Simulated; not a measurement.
**GeW: one candidate of a structure search**

Aim: relax a trial structure of GeW and see where it ends.

Method: DFT PBE, scalar-relativistic, plane waves, PAW.

**1. The starting structure**

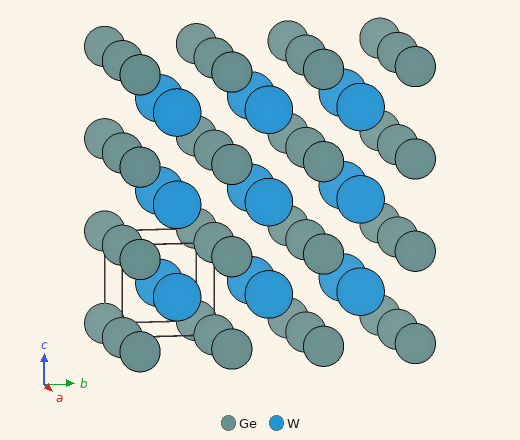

Start, viewed slightly off an axis; germanium teal, tungsten blue. 2×3×3 cells are drawn. Atoms on the faces are drawn again on the opposite ones.

As a file:

```cif
data_structure
_symmetry_space_group_name_H-M 'P 1'
_symmetry_Int_Tables_number 1
_cell_length_a 3.2155
_cell_length_b 3.2155
_cell_length_c 3.2155
_cell_angle_alpha 90.000
_cell_angle_beta 90.000
_cell_angle_gamma 90.000
_cell_volume 33.25
loop_
_atom_site_label
_atom_site_type_symbol
_atom_site_fract_x
_atom_site_fract_y
_atom_site_fract_z
_atom_site_occupancy
Ge1 Ge 0.00000 0.00000 0.00000 1
W1 W 0.50000 0.50000 0.50000 1
```

A structure generator made this guess: species swapped into a database cell of ZnCu (Pm-3m, No. 221), with W on the Zn sites and Ge on the Cu sites. Its size is a rough estimate.

**2. Probe: one point on a coarse mesh**

input.yaml

```yaml
crystal:
  lattice:
    - [3.21546615, 0.0, 0.0]
    - [0.0, 3.21546615, 0.0]
    - [0.0, 0.0, 3.21546615]
  atoms:
    - { symbol: Ge, position: [0.0, 0.0, 0.0] }
    - { symbol: W, position: [0.5, 0.5, 0.5] }
basis:
  ecutwfc: 420
kpoints:
  mp_grid: { grid: [6, 6, 6] }
hamiltonian:
  xc: pbe
scf:
  occupations: { method: gaussian, width: 0.1 }
  lower_state_search: "off"
output:
  forces: true
  stress: true
  eigenvalues: true
```

Started as:

```
> dft run input.yaml --threads 1 --pin off --max-ram 2560MiB --backend cpu --events-out ev --progress --plain --runs-dir out
```

Log (excerpt; [...] marks lines left out):

```text
Warning: RAYON_NUM_THREADS=1 ignored (pool sized by the plan → 1); use --threads N
[...]
Pseudopotentials: kind: paw
Pseudopotential: Ge, paw, valence charge 14, recommended cutoff 420 eV (normal), Ge.paw
Pseudopotential: W, paw, valence charge 14, recommended cutoff 420 eV (normal), W.paw
Functional definition: PBE
[...]
Crystal: 2 atoms, lattice volume = 33.245 Å³
Basis set: ecut = 420 eV, 619 PW (Γ), exchange–correlation on 48×48×48 points (8 copies of the dense FFT grid, shifted against one another)
Bands: 18, of which v1, the nominal top of the filled ones, is band 14 counted from 1 (13 counted from 0)
Symmetry: 48 space group operations
Space group: Pm-3m (ITA 221), of the structure as read, at distance tolerance 3.2e-5 Å
k-points: 20 of 216
[...]
SCF iter   1: F=—  HF=-14678.791003 eV  |F-HF|=—  |Δ(HF+E_count)|=         —  Δρ=6.68e-3  dr2=2.76e-2  ethr=1.77e-3  ⟨swp⟩=5.0  Hψ=1658  notcnv=0
[...]
SCF iter   6: F=-14678.786286 eV  HF=-14678.786286 eV  |F-HF|=1.35e-10  |Δ(HF+E_count)|=   2.61e-7  Δρ=7.13e-6  dr2=8.90e-9  ethr=3.57e-10  ⟨swp⟩=5.7  Hψ=1512  notcnv=0
[...]
SCF converged after 6 iterations
Free energy (F): -14678.786286 eV
[...]
E sigma→0 (E₀):  -14678.774967 eV
Entropy (-TS):   -0.022639 eV (-11.320 meV/atom)
Fermi energy:    17.114416 eV
[...]
--- Forces (eV/Å), atoms counted from 1 ---
  atom   1  Ge    -0.00000000     0.00000000     0.00000000
  atom   2  W      0.00000000    -0.00000000     0.00000000
[...]
--- Stress (GPa, compression-positive) ---
      -13.024000      -0.000000       0.000000
       -0.000000     -13.024000       0.000000
        0.000000       0.000000     -13.024000
  P = ⅓ Tr σ = -13.0240 GPa (-130.240 kbar)
--- Band table (eV; the first three rows and the last of 20) ---
  k-point 0: bands = ["-57.0185", "-21.1598", "-21.1598", "-21.1598", "-7.2576", "-7.2576", "-7.2199", "-7.2199", "-7.2199", "4.7133", "14.1138", "14.1138", "18.4605", "18.4605", "18.4605", "19.1525", "19.1525", "19.1525"]
[...]
```

Wall time 0.89 s (1 thread of AMD EPYC 7R43 (Zen 3), shared host); peak memory 0.34 GiB.

From the probe: pressure -13.0 GPa, largest force 0.00 eV/Å, gap on this mesh none (metal). A guess like this is first relaxed loosely on the coarse mesh.

**3. A loose first relaxation**

input.yaml: that of step 2 with these lines changed.

```diff
@@ -21 +21,6 @@
   eigenvalues: true
+relax:
+  adjacent_minimum: "off"
+  f_tol: 0.04
+  max_steps: 70
+  cell: { stress_tol: 0.4 }
```

Started as:

```
> dft run input.yaml --threads 1 --pin off --max-ram 2560MiB --backend cpu --events-out ev --progress --plain --runs-dir out
```

Log:

```text
Warning: RAYON_NUM_THREADS=1 ignored (pool sized by the plan → 1); use --threads N
Engine: dft, x86_64-unknown-linux-gnu
Pseudopotentials: kind: paw
Pseudopotential: Ge, paw, valence charge 14, recommended cutoff 420 eV (normal), Ge.paw
Pseudopotential: W, paw, valence charge 14, recommended cutoff 420 eV (normal), W.paw
Functional definition: PBE
  parameter kappa = 0.804
  parameter beta = 0.06672455060314922
  exchange = pbe_x(kappa = kappa, mu = beta*pi^2/3)
  correlation = pbe_c(beta = beta)
Crystal: 2 atoms, lattice volume = 33.245 Å³
Basis set: ecut = 420 eV, 619 PW (Γ), exchange–correlation on 48×48×48 points (8 copies of the dense FFT grid, shifted against one another)
Bands: 18, of which v1, the nominal top of the filled ones, is band 14 counted from 1 (13 counted from 0)
Symmetry: 48 space group operations
Space group: Pm-3m (ITA 221), of the structure as read, at distance tolerance 3.2e-5 Å
k-points: 20 of 216
Non-local potential: Ge, projectors of the file, l = 0: 2, l = 1: 2, l = 2: 3, l = 3: 1
Non-local potential: W, projectors of the file, l = 0: 3, l = 1: 2, l = 2: 2, l = 3: 1
PAW form: soft (Blöchl's): semilocal exchange-correlation on the pseudo side does not see the compensation charge
PAW one-centre angular grid: Ge, 590 points (default); XC on 64 Gauss nodes
PAW one-centre angular grid: W, 590 points (default); XC on 64 Gauss nodes
Initial density: superposition of atomic densities (neutral atoms: chi_scale 0, normalization atom), corrected by the library's trained network
Initial wavefunctions: pseudopotential atomic-orbital guess
Functional: x = pbe(κ = 0.804, μ = 0.2195149727645171), c = pbe(β = 0.06672455060314922)
SCF iter   1: F=—  HF=-14678.791003 eV  |F-HF|=—  |Δ(HF+E_count)|=         —  Δρ=6.68e-3  dr2=2.76e-2  ethr=1.77e-3  ⟨swp⟩=5.0  Hψ=1658  notcnv=0
preconditioner: auto → none  [metal: Δε(μ)=0.058 eV  Ē_g=17.260 eV  σ=0.100 eV  W_gap=0.30  n_scr=6 (ndim 8)  ℏωp=28.8 eV  f_vac=0.000  D(μ)=4.00/eV (n_scr^D=56)  sad-step TF]
SCF iter   2: F=—  HF=-14678.789572 eV  |F-HF|=—  |Δ(HF+E_count)|=   1.43e-3  Δρ=4.98e-3  dr2=1.64e-2  ethr=9.84e-5  ⟨swp⟩=1.0  Hψ=520  notcnv=0
SCF iter   3: F=—  HF=-14678.786638 eV  |F-HF|=—  |Δ(HF+E_count)|=   2.93e-3  Δρ=1.40e-3  dr2=1.33e-3  ethr=5.86e-5  ⟨swp⟩=1.4  Hψ=376  notcnv=0  defer=1
SCF iter   4: F=—  HF=-14678.786282 eV  |F-HF|=—  |Δ(HF+E_count)|=   3.56e-4  Δρ=4.13e-4  dr2=1.75e-5  ethr=4.75e-6  ⟨swp⟩=2.1  Hψ=538  notcnv=0  defer=1
SCF iter   5: F=—  HF=-14678.786286 eV  |F-HF|=—  |Δ(HF+E_count)|=   3.97e-6  Δρ=4.14e-5  dr2=1.97e-7  ethr=6.23e-8  ⟨swp⟩=2.0  Hψ=558  notcnv=0  defer=1
SCF iter   6: F=-14678.786286 eV  HF=-14678.786286 eV  |F-HF|=1.35e-10  |Δ(HF+E_count)|=   2.61e-7  Δρ=7.13e-6  dr2=8.90e-9  ethr=3.57e-10  ⟨swp⟩=5.7  Hψ=1512  notcnv=0
SCF 1 converged in 6 iterations: F = -14678.786286 eV  dr2 = 8.90e-9
relax step   1: F+E_penalty+E_count = -14678.78628631 eV  Δ(F+E_penalty+E_count) = +0.000e0 eV  max|allowed force component| = 1.104e-29 eV/Å  Δτ_max = 0.0000 Å  P = -13.024 GPa  Ω = 33.245 Å³  (6 SCF iters, dr2 threshold 1.00e-7 eV, accepted)
Crystal: 2 atoms, lattice volume = 28.616 Å³
Basis set: ecut = 420 eV, 587 PW (Γ), exchange–correlation on 48×48×48 points (8 copies of the dense FFT grid, shifted against one another)
Initial density: handed on by an earlier stage of this run
Initial wavefunctions: those handed on with the density
iter 1 solved again at ethr=1.52e-5 eV; its pass at ethr=3.10e-3 eV (dr2=4.26e-3 eV) is discarded
SCF iter   1: F=—  HF=-14678.767963 eV  |F-HF|=—  |Δ(HF+E_count)|=         —  Δρ=3.90e-3  dr2=4.19e-3  ethr=1.52e-5  ⟨swp⟩=2.4  Hψ=2221  notcnv=0
preconditioner: auto → none  [metal: Δε(μ)=0.060 eV  Ē_g=18.158 eV  σ=0.100 eV  W_gap=0.32  n_scr=6 (ndim 8)  ℏωp=31.0 eV  f_vac=0.000  D(μ)=4.29/eV (n_scr^D=80)]
SCF iter   2: F=—  HF=-14678.768462 eV  |F-HF|=—  |Δ(HF+E_count)|=   4.99e-4  Δρ=1.70e-3  dr2=5.16e-4  ethr=1.50e-5  ⟨swp⟩=1.8  Hψ=393  notcnv=0
SCF iter   3: F=—  HF=-14678.768848 eV  |F-HF|=—  |Δ(HF+E_count)|=   3.87e-4  Δρ=2.10e-4  dr2=4.07e-6  ethr=1.84e-6  ⟨swp⟩=3.0  Hψ=655  notcnv=0
SCF iter   4: F=—  HF=-14678.768824 eV  |F-HF|=—  |Δ(HF+E_count)|=   2.48e-5  Δρ=1.06e-4  dr2=2.50e-6  ethr=1.45e-8  ⟨swp⟩=2.0  Hψ=640  notcnv=0
iter 5 did not close the SCF: its close was put off for the readings that it lacked (scf_convergence_deferred on its scf_iter line)
SCF iter   5: F=-14678.768822 eV  HF=-14678.768822 eV  |F-HF|=7.30e-8  |Δ(HF+E_count)|=   1.80e-6  Δρ=1.52e-5  dr2=8.27e-8  ethr=8.91e-9  ⟨swp⟩=2.0  Hψ=538  notcnv=0
SCF iter   6: F=-14678.768822 eV  HF=-14678.768822 eV  |F-HF|=1.07e-10  |Δ(HF+E_count)|=   2.26e-8  Δρ=2.48e-6  dr2=4.11e-10  ethr=2.95e-10  ⟨swp⟩=2.1  Hψ=1160  notcnv=0
SCF 2 converged in 6 iterations: F = -14678.768822 eV  dr2 = 4.11e-10
relax step   2: F+E_penalty+E_count = -14678.76882176 eV  Δ(F+E_penalty+E_count) = +1.746e-2 eV  max|allowed force component| = 1.459e-29 eV/Å  Δτ_max = 0.0000 Å  P = +18.657 GPa  Ω = 28.616 Å³  energy of the carried Pulay correction = +1.426e-3 eV  (6 SCF iters, dr2 threshold 2.00e-7 eV, rejected (line search))
Crystal: 2 atoms, lattice volume = 31.173 Å³
iter 1 solved again at ethr=1.13e-5 eV; its pass at ethr=3.10e-3 eV (dr2=3.16e-3 eV) is discarded
SCF iter   1: F=—  HF=-14678.888530 eV  |F-HF|=—  |Δ(HF+E_count)|=         —  Δρ=2.70e-3  dr2=3.13e-3  ethr=1.13e-5  ⟨swp⟩=1.1  Hψ=2233  notcnv=0
preconditioner: auto → none  [metal: Δε(μ)=0.030 eV  Ē_g=17.676 eV  σ=0.100 eV  W_gap=0.17  n_scr=6 (ndim 8)  ℏωp=29.7 eV  f_vac=0.000  D(μ)=4.38/eV (n_scr^D=80)]
SCF iter   2: F=—  HF=-14678.888433 eV  |F-HF|=—  |Δ(HF+E_count)|=   9.67e-5  Δρ=1.12e-3  dr2=4.10e-4  ethr=1.12e-5  ⟨swp⟩=1.4  Hψ=373  notcnv=0
SCF iter   3: F=—  HF=-14678.888522 eV  |F-HF|=—  |Δ(HF+E_count)|=   8.88e-5  Δρ=1.25e-4  dr2=1.90e-6  ethr=1.47e-6  ⟨swp⟩=2.4  Hψ=513  notcnv=0
SCF iter   4: F=—  HF=-14678.888489 eV  |F-HF|=—  |Δ(HF+E_count)|=   3.32e-5  Δρ=5.77e-5  dr2=6.89e-7  ethr=6.77e-9  ⟨swp⟩=2.0  Hψ=559  notcnv=0
SCF iter   5: F=—  HF=-14678.888489 eV  |F-HF|=—  |Δ(HF+E_count)|=   2.57e-7  Δρ=1.05e-5  dr2=3.67e-8  ethr=2.46e-9  ⟨swp⟩=2.0  Hψ=522  notcnv=0
SCF iter   6: F=-14678.888489 eV  HF=-14678.888489 eV  |F-HF|=1.69e-10  |Δ(HF+E_count)|=   7.93e-9  Δρ=1.49e-6  dr2=3.30e-10  ethr=4.57e-12  ⟨swp⟩=3.3  Hψ=1512  notcnv=0
SCF 3 converged in 6 iterations: F = -14678.888489 eV  dr2 = 3.30e-10
relax step   3: F+E_penalty+E_count = -14678.88848876 eV  Δ(F+E_penalty+E_count) = -1.022e-1 eV  max|allowed force component| = 1.657e-29 eV/Å  Δτ_max = 0.0000 Å  P = -1.993 GPa  Ω = 31.173 Å³  energy of the carried Pulay correction = +6.131e-4 eV  (6 SCF iters, accepted)
Crystal: 2 atoms, lattice volume = 30.873 Å³
iter 1 solved again at ethr=1.65e-7 eV; its pass at ethr=3.10e-3 eV (dr2=4.62e-5 eV) is discarded
SCF iter   1: F=—  HF=-14678.890521 eV  |F-HF|=—  |Δ(HF+E_count)|=         —  Δρ=2.54e-4  dr2=2.02e-5  ethr=1.65e-7  ⟨swp⟩=2.2  Hψ=1919  notcnv=0
preconditioner: auto → none  [metal: Δε(μ)=0.052 eV  Ē_g=17.692 eV  σ=0.100 eV  W_gap=0.28  n_scr=6 (ndim 8)  ℏωp=29.9 eV  f_vac=0.000  D(μ)=4.47/eV (n_scr^D=80)]
SCF iter   2: F=—  HF=-14678.890487 eV  |F-HF|=—  |Δ(HF+E_count)|=   3.41e-5  Δρ=1.13e-4  dr2=2.61e-6  ethr=7.20e-8  ⟨swp⟩=1.5  Hψ=378  notcnv=0
iter 3 did not close the SCF: its close was put off for the readings that it lacked (scf_convergence_deferred on its scf_iter line)
SCF iter   3: F=-14678.890489 eV  HF=-14678.890489 eV  |F-HF|=1.36e-9  |Δ(HF+E_count)|=   1.61e-6  Δρ=1.31e-5  dr2=1.91e-8  ethr=9.31e-9  ⟨swp⟩=3.0  Hψ=662  notcnv=0
iter 4 did not close the SCF: its close was put off for the readings that it lacked (scf_convergence_deferred on its scf_iter line)
SCF iter   4: F=-14678.890489 eV  HF=-14678.890489 eV  |F-HF|=2.15e-8  |Δ(HF+E_count)|=   2.95e-8  Δρ=6.75e-6  dr2=1.09e-8  ethr=6.81e-11  ⟨swp⟩=2.0  Hψ=558  notcnv=0
iter 5 did not close the SCF: its close was put off for the readings that it lacked (scf_convergence_deferred on its scf_iter line)
SCF iter   5: F=-14678.890489 eV  HF=-14678.890489 eV  |F-HF|=5.13e-10  |Δ(HF+E_count)|=   7.69e-9  Δρ=1.20e-6  dr2=4.66e-10  ethr=3.88e-11  ⟨swp⟩=2.0  Hψ=530  notcnv=0
SCF iter   6: F=-14678.890489 eV  HF=-14678.890489 eV  |F-HF|=3.64e-12  |Δ(HF+E_count)|=  1.47e-10  Δρ=9.67e-8  dr2=8.58e-13  ethr=1.67e-12  ⟨swp⟩=1.0  Hψ=995  notcnv=0
SCF 4 converged in 6 iterations: F = -14678.890489 eV  dr2 = 8.58e-13
relax step   4: F+E_penalty+E_count = -14678.89048867 eV  Δ(F+E_penalty+E_count) = -2.000e-3 eV  max|allowed force component| = 6.459e-30 eV/Å  Δτ_max = 0.0000 Å  P = -0.027 GPa  Ω = 30.873 Å³  energy of the carried Pulay correction = +7.051e-4 eV  (6 SCF iters, dr2 threshold 2.00e-7 eV, accepted)
Initial wavefunctions: pseudopotential atomic-orbital guess (no wavefunctions were taken with the density)
iter 1 solved again at ethr=8.50e-9 eV; its pass at ethr=3.10e-3 eV (dr2=2.38e-6 eV) is discarded
SCF iter   1: F=—  HF=-14678.889834 eV  |F-HF|=—  |Δ(HF+E_count)|=         —  Δρ=1.31e-4  dr2=7.79e-7  ethr=8.50e-9  ⟨swp⟩=3.5  Hψ=2642  notcnv=0
preconditioner: auto → none  [metal: Δε(μ)=0.050 eV  Ē_g=17.695 eV  σ=0.100 eV  W_gap=0.28  n_scr=6 (ndim 8)  ℏωp=29.9 eV  f_vac=0.000  D(μ)=4.46/eV (n_scr^D=80)]
SCF iter   2: F=—  HF=-14678.889798 eV  |F-HF|=—  |Δ(HF+E_count)|=   3.61e-5  Δρ=6.91e-5  dr2=2.79e-7  ethr=2.78e-9  ⟨swp⟩=3.0  Hψ=728  notcnv=0
SCF iter   3: F=—  HF=-14678.889798 eV  |F-HF|=—  |Δ(HF+E_count)|=   1.12e-7  Δρ=1.58e-5  dr2=1.31e-8  ethr=9.97e-10  ⟨swp⟩=2.6  Hψ=643  notcnv=0
iter 4 did not close the SCF: its close was put off for the readings that it lacked (scf_convergence_deferred on its scf_iter line)
SCF iter   4: F=-14678.889798 eV  HF=-14678.889798 eV  |F-HF|=1.69e-10  |Δ(HF+E_count)|=   3.27e-9  Δρ=2.58e-6  dr2=6.54e-10  ethr=4.68e-11  ⟨swp⟩=2.0  Hψ=587  notcnv=0
iter 5 did not close the SCF: its close was put off for the readings that it lacked (scf_convergence_deferred on its scf_iter line)
SCF iter   5: F=-14678.889798 eV  HF=-14678.889798 eV  |F-HF|=1.82e-12  |Δ(HF+E_count)|=  2.04e-10  Δρ=2.61e-7  dr2=7.58e-12  ethr=2.34e-12  ⟨swp⟩=1.6  Hψ=497  notcnv=0
SCF iter   6: F=-14678.889798 eV  HF=-14678.889798 eV  |F-HF|=1.82e-12  |Δ(HF+E_count)|=  7.28e-12  Δρ=2.80e-8  dr2=3.23e-13  ethr=1.00e-12  ⟨swp⟩=2.0  Hψ=980  notcnv=0
SCF 5 converged in 6 iterations: F = -14678.889798 eV  dr2 = 3.23e-13
relax step   5: F+E_penalty+E_count = -14678.88979802 eV  Δ(F+E_penalty+E_count) = +6.907e-4 eV  max|allowed force component| = 2.564e-30 eV/Å  Δτ_max = 0.0000 Å  P = -0.026 GPa  Ω = 30.873 Å³  stress off target by 2.56e-2 GPa  SCF on the basis re-selected at this cell (its energy is not comparable with the rows above)  (6 SCF iters)
basis re-selected at this cell: Δ(F+E_penalty+E_count) = +6.907e-4 eV, ΔP = +0.001 GPa vs the last step (what re-selecting the basis moved, of the pressure what is left beyond the Pulay correction that the steps carried, after the strain that the cell walked since its last selection, with what the two solves' SCF thresholds leave and, on support functions, any second-order correction that the steps lacked; it is no measure of the basis error at this ecutwfc). This SCF's stress stands 2.56e-2 GPa from its target on what of the cell is left free (relax.cell.stress_tol is 4.00e-1 GPa) and its largest allowed force component is 2.56e-30 eV/Å (relax.f_tol is 4.00e-2 eV/Å): within both
SCF converged after 6 iterations
Free energy (F): -14678.889798 eV
Harris-Foulkes:  -14678.889798 eV  (|F-HF|=1.82e-12)
Internal energy: -14678.867478 eV  (E = F + TS)
E sigma→0 (E₀):  -14678.878638 eV
Entropy (-TS):   -0.022320 eV (-11.160 meV/atom)
Fermi energy:    18.692219 eV
--- Per-component energies (eV) ---
  E_band       = -141.017431
  E_kinetic    = 563.639186
  E_local      = -2544.451983  (includes V_loc(G=0)·N_el)
  E_nonlocal   = 421.432905
  E_hartree    = 1081.493324
  E_xc         = -343.093624
  E_vxc        = -304.381313  (∫ρ·V_xc dr)
  E_paw        = -10583.774713  (= ΣΔE_a)
  E_vpaw       = -440.243172  (= ΣTr[D̂ρ^β])
  E_aug_tail   = 0.000307  (compensation charges beyond the density's cutoff)
  E_ewald      = -3274.112879
  E_smearing   = -0.022320  (= −TS)
  E_closure    = 0.000000  (closes the sum)
  Σ components = -14678.889798   (vs F -14678.889798, Δ=0.00e0)
--- Forces (eV/Å), atoms counted from 1 ---
  atom   1  Ge     0.00000000     0.00000000     0.00000000
  atom   2  W      0.00000000     0.00000000     0.00000000
  max |Σ_I F_I| component: 5.39e-30 eV/Å
--- Stress (GPa, compression-positive) ---
       -0.025625       0.000000      -0.000000
        0.000000      -0.025625       0.000000
       -0.000000       0.000000      -0.025625
  P = ⅓ Tr σ = -0.0256 GPa (-0.256 kbar)
--- Band table (eV; the first three rows and the last of 20) ---
  k-point 0: bands = ["-55.3183", "-19.4766", "-19.4766", "-19.4766", "-5.7453", "-5.7453", "-5.6948", "-5.6948", "-5.6948", "5.6892", "15.3475", "15.3475", "20.1928", "20.1928", "20.1928", "20.8556", "20.8556", "20.8556"]
  k-point 1: bands = ["-55.3158", "-19.5433", "-19.4712", "-19.4712", "-5.7435", "-5.7278", "-5.6973", "-5.6973", "-5.6936", "6.1911", "14.9678", "15.5191", "18.5482", "18.5482", "19.6969", "20.2506", "22.8741", "22.8741"]
  k-point 2: bands = ["-55.3107", "-19.6745", "-19.4604", "-19.4604", "-5.7399", "-5.7023", "-5.7023", "-5.6930", "-5.6913", "7.5920", "12.8330", "15.9049", "17.2475", "17.2475", "20.3701", "20.5052", "25.4184", "25.4184"]
  k-point 19: bands = ["-55.2882", "-19.6744", "-19.6744", "-19.6744", "-5.7205", "-5.7205", "-5.7205", "-5.6383", "-5.6383", "12.8320", "12.8320", "12.8320", "13.3657", "22.1592", "22.1592", "22.2006", "22.2006", "22.2006"]
--- Relaxed structure (4 steps of the walk, 3 accepted, 1 SCFs on fresh bases) ---
  F+E_penalty+E_count = -14678.88979802 eV   max|allowed force component| = 2.564e-30 eV/Å   (the final SCF, on the basis selected at the relaxed cell)
  cell:  # Å, volume = 30.8725 Å³
    - [3.1370694872390947, 3.5308715647099323e-34, -7.382731453484404e-34]
    - [3.5308715647099323e-34, 3.1370694872390947, 2.5679065925163143e-34]
    - [-2.246918268451775e-34, 2.5679065925163143e-34, 3.1370694872390943]
  atoms:
    - { symbol: Ge, position: [5.852095443365248e-97, -3.972130643627075e-48, 0.0] }
    - { symbol: W, position: [0.5, 0.5, 0.5] }
```

It took 4.3 s on 1 thread of AMD EPYC 7R43 (Zen 3), shared host; peak memory 0.37 GiB.

Step by step:

```
step  E - E(step 1) (eV/cell)  largest force component (eV/Å)  pressure (GPa)  volume (Å³)
   1                   0.0000                          0.0000          -13.02        33.25
   2                   0.0175                          0.0000           18.66        28.62
   3                  -0.1022                          0.0000           -1.99        31.17
   4                  -0.1042                          0.0000           -0.03        30.87
   5                  -0.1035                          0.0000           -0.03        30.87
```

Step 1 is the start. Step 5 repeats the geometry before it on a plane-wave basis chosen anew for that cell, so its energy need not be comparable with the rows above. Step 2 was tried and not accepted.

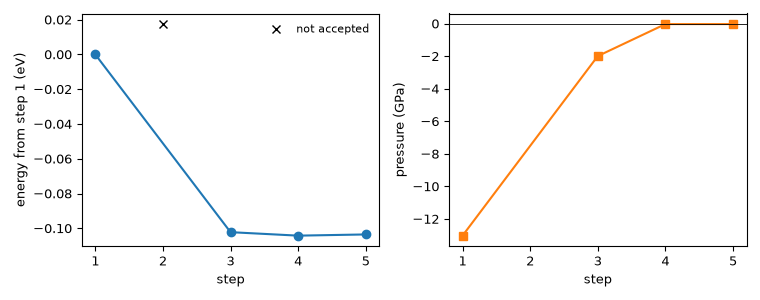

Energy and pressure along the relaxation.

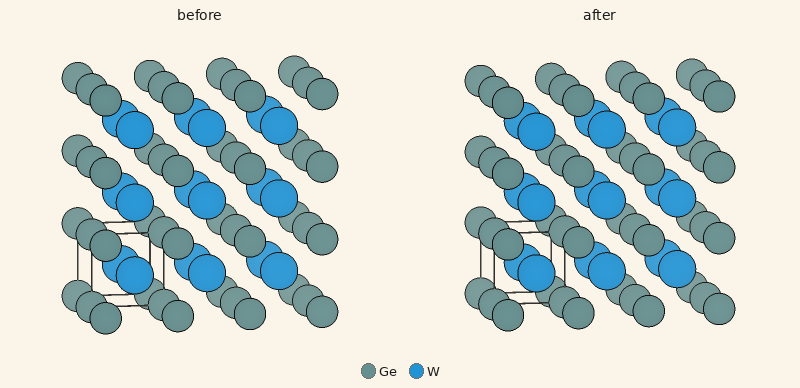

The structure before (left) and after (right) the relaxation, drawn at the same scale. The change is too small to see at this scale.

|  | before | after | change |
| --- | --- | --- | --- |
| a (Å) | 3.215 | 3.137 | -2.4 % |
| b (Å) | 3.215 | 3.137 | -2.4 % |
| c (Å) | 3.215 | 3.137 | -2.4 % |
| volume (Å³/atom) | 16.62 | 15.44 | -7.1 % |
| shortest distance (Å) | 2.785 | 2.717 | -2.4 % |
| space group (0.01 Å) | Pm-3m | Pm-3m | same |

Forces and stress were held to the start's 48 operations: a distortion of lower symmetry was not tested.

(Continued in part 2 of 2.)
